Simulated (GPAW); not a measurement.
# Cost against accuracy in the optics of TiB, part 2 of 2

Aim: to see which settings the spectrum of TiB depends on, and what each costs. The cell comes from an older database entry, whose edges can differ from later determinations, mostly by under a per cent.

GPAW 26.7.0; DFT, PBE, plane-wave PAW (GPAW data sets), scalar-relativistic, RPA, optical limit.

So far. Step 5 (Local-field cutoff, 100 eV): The conductivity's main peak above 1 eV goes from 6.13 to 6.19 eV, at about the same cost with the bands' step included (this step alone took 14 s, against 11 s). Step 6 (Tetrahedron sum): The conductivity's main peak above 1 eV goes from 6.13 to 5.67 eV, at about the same cost with the bands' step included (this step alone took 19 s, against 11 s).

The database entry behind the starting cell is an old determination (1949), so it need not match the best structure at ambient conditions.

### Step 8. Fewer bands

The geometry of step 4 again, with the band count changed.

How many empty bands does the window need?

Contents of df.py:

```python
from gpaw.response.df import DielectricFunction

df = DielectricFunction('full.gpw', frequencies={'type': 'nonlinear', 'domega0': 0.03, 'omega2': 8},
                        ecut=50,
                        eta=0.1,
                        nbands=12,
                        rate=0.2,
                        txt='df.txt')
for direction in ['x']:
    df.get_dielectric_function(xc='RPA', direction=direction, filename=f'df_{direction}.csv')
```

Launch:

```console
OMP_NUM_THREADS=1 python df.py
```

Numbers of over 12 decimals in the logs are rounded to 6 here.

Output:

```text
Using integrator: PointIntegrator
NonLinearFrequencyDescriptor(from 0.000 to 67.765 eV, 502 points)
Nonperiodic BCs:  [False False False]
Using integrator: PointIntegrator
NonLinearFrequencyDescriptor(from 0.000 to 67.765 eV, 502 points)
Nonperiodic BCs:  [False False False]
Using integrator: PointIntegrator

Calculating chi0 body with:
    Ground state adapter containing:
    Number of spins: 1
    Number of kpoints: 13824
    Number of irreducible kpoints: 413
    Number of completely occupied states: 6
    Number of partially occupied states: 8

[...]
Integral kind: spectral function wings

Calculating drude chi0 with:
    Number of frequency points:502
    Plasma frequency decay rate: 0.2 eV

    Ground state adapter containing:
    Number of spins: 1
    Number of kpoints: 13824
    Number of irreducible kpoints: 413
    Number of completely occupied states: 6
    Number of partially occupied states: 8

Symmetries of q_c:
    Direct symmetries (Uq -> q): 24
    Indirect symmetries (TUq -> q): 24
In total 48 allowed symmetries.

413 groups of equivalent kpoints. 97.012442% reduction.

Integral kind: intraband
Plasma frequency:
[[6.4-0.j 0. -0.j 0. +0.j]
 [0. -0.j 6.4-0.j 0. +0.j]
 [0. +0.j 0. +0.j 6.4-0.j]]
```

Run time: 9.8 s. Hardware: 1 thread of Intel Xeon Platinum 8375C at 2.90GHz (Ice Lake), shared host; peak memory 0.24 GiB.

This step gave:

```
main peak of the optical conductivity above 1 eV, first axis : 6.146 eV
```

The runs together. The Im ε by photon energy; read off at these points:

```csv
photon energy (eV),base run,fewer bands
1.0,49.5,49.5
2.0,13.7,13.8
3.0,11.3,11.2
3.3,12.0,11.9
4.0,8.77,8.65
5.0,10.6,10.3
6.0,8.92,8.85
7.0,6.57,6.57
8.0,3.80,3.80
8.4,5.51,5.46
9.0,4.11,4.00
10.0,2.66,2.29
11.0,2.25,1.87
12.0,1.38,0.992
13.0,1.08,0.580
14.0,2.67,0.481
14.2,2.92,0.461
15.0,2.15,-
16.0,1.36,-
17.0,1.11,-
18.0,0.746,-
19.0,0.632,-
```

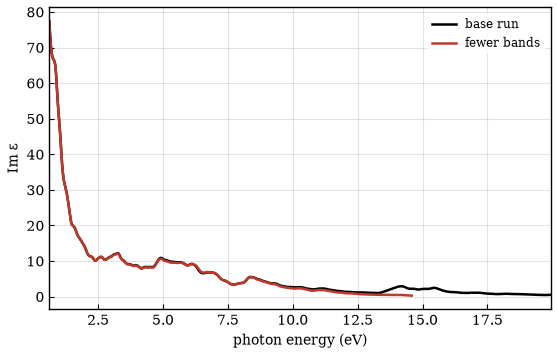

Im ε, plotted against photon energy.

The conductivity's main peak above 1 eV goes from 6.13 to 6.15 eV, at about the same cost with the bands' step included (this step alone took 9.8 s, against 11 s).

The most distinct maxima of the Im ε (base run) lie at 3.26, 4.93, 8.39 and 14.22 eV, the highest at 3.26 eV. 

### Step 9. Carrier damping, 0.01 eV

The carriers' scattering rate is a typed number in the Drude term.

df.py: that of step 8 with these lines changed.

```diff
@@ -5,4 +5,4 @@
                         eta=0.1,
-                        nbands=12,
-                        rate=0.2,
+                        nbands=20,
+                        rate=0.01,
                         txt='df.txt')
```

Launch:

```console
OMP_NUM_THREADS=1 python df.py
```

Output:

```text
Using integrator: PointIntegrator
NonLinearFrequencyDescriptor(from 0.000 to 88.070 eV, 529 points)
Nonperiodic BCs:  [False False False]
Using integrator: PointIntegrator
NonLinearFrequencyDescriptor(from 0.000 to 88.070 eV, 529 points)
Nonperiodic BCs:  [False False False]
Using integrator: PointIntegrator

Calculating chi0 body with:
    Ground state adapter containing:
    Number of spins: 1
    Number of kpoints: 13824
    Number of irreducible kpoints: 413
    Number of completely occupied states: 6
    Number of partially occupied states: 8

[...]
Integral kind: spectral function wings

Calculating drude chi0 with:
    Number of frequency points:529
    Plasma frequency decay rate: 0.01 eV

    Ground state adapter containing:
    Number of spins: 1
    Number of kpoints: 13824
    Number of irreducible kpoints: 413
    Number of completely occupied states: 6
    Number of partially occupied states: 8

Symmetries of q_c:
    Direct symmetries (Uq -> q): 24
    Indirect symmetries (TUq -> q): 24
In total 48 allowed symmetries.

413 groups of equivalent kpoints. 97.012442% reduction.

Integral kind: intraband
Plasma frequency:
[[6.4-0.j 0. -0.j 0. +0.j]
 [0. -0.j 6.4-0.j 0. +0.j]
 [0. +0.j 0. +0.j 6.4-0.j]]
```

Wall time 11 s (1 thread); peak memory 0.24 GiB.

Read-outs, printed or worked out from the files:

| Property | Result |
| --- | --- |
| main peak of the optical conductivity above 1 eV, first axis | 6.132 eV |

The Im ε has structure finer than the step of the table below, so its rows give means over 1 eV, whole bins alone (the curve runs from 0.619 to 19.9 eV). Peaks (eV: height): base run 3.3: 12.2, 4.9: 10.9, 8.4: 5.52, 14.2: 2.92; carrier damping, 0.01 eV 0.8: 42.3.

The runs together. The Im ε by photon energy; means over each step:

```
photon energy (eV)  base run  carrier damping, 0.01 eV
                 2      14.1                      12.0
                 3      11.2                      10.6
                 4      8.69                      8.44
                 5      9.79                      9.66
                 6      8.82                      8.75
                 7      5.93                      5.88
                 8      4.21                      4.17
                 9      4.20                      4.18
                10      2.72                      2.70
                11      2.15                      2.14
                12      1.45                      1.44
                13      1.12                      1.11
                14      2.36                      2.35
                15      2.20                      2.20
                16      1.54                      1.54
                17      1.05                      1.04
                18     0.775                     0.773
                19     0.629                     0.627
```

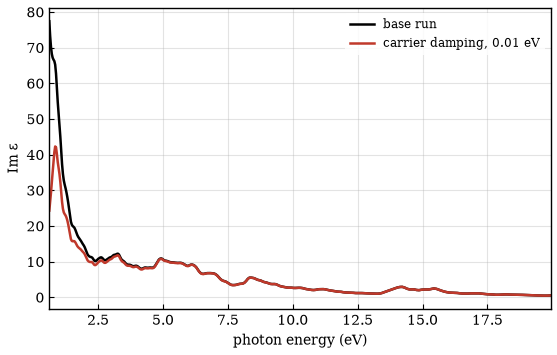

Im ε against photon energy.

The conductivity's main peak above 1 eV stays at 6.13 eV, at about the same cost with the bands' step included (this step alone took 11 s, against 11 s).

### Step 10. Cost and result

Missteps, static runs and runs along another axis are left out of this table.

Times include the step that made the bands; memory is that of the last step alone.

Times are for 1 thread of Intel Xeon Platinum 8375C at 2.90GHz (Ice Lake), shared host. The series side by side:

```
no.                         run  main peak of the optical conductivity above 1 eV, first axis (eV)  time  memory (GiB)
  1    dielectric function, RPA                                                              6.131  51 s          0.24
  2  local-field cutoff, 100 eV                                                              6.185  54 s           0.3
  3             tetrahedron sum                                                              5.666  59 s          0.25
  4                 fewer bands                                                              6.146  50 s          0.24
  5    carrier damping, 0.01 eV                                                              6.132  50 s          0.24
```

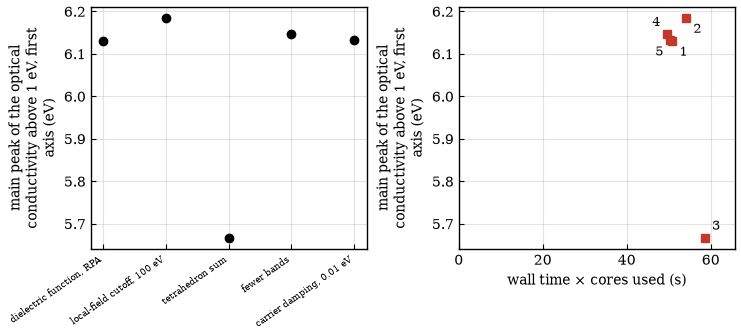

The series as plots; the last panel sets the first result against cost, with the runs numbered as in the table.

### Step 11. Results

```json
{
  "main peak of the optical conductivity above 1 eV, first axis": "6.13 eV"
}
```

The conductivity's main peak above 1 eV, missteps apart, moves most in “tetrahedron sum” (-8 %). It changes by under 1 % in “local-field cutoff, 100 eV”, “fewer bands” and “carrier damping, 0.01 eV”. The carriers' damping of 0.2 eV is typed, not computed; it shapes the response at the lowest energies. The sum runs over mesh points, so small or evenly spaced maxima can still be ripples of the mesh. In this version of GPAW the matrix elements of the optical limit are incomplete, which can lower ε − 1 by up to a tenth where first-row anions or d states rule, and shift it by more in d metals. GPAW's carrier term has the form −ωp²/(ω + i·rate)², which damps like twice the rate and fails at low energy, so the curves leave the lowest energies out.

[Machine, clock and banner lines and Python warnings are left out of the logs.]

[Logs are printed without paths, hosts, clocks, repeated set-up lines and the standing remarks that a program may print on its own settings, such as how far it seeks lower states.]

[Hosts, paths, dates, database ids (printed as entryN), source tags and the programs' standing remarks are cut or masked in the printed files.]
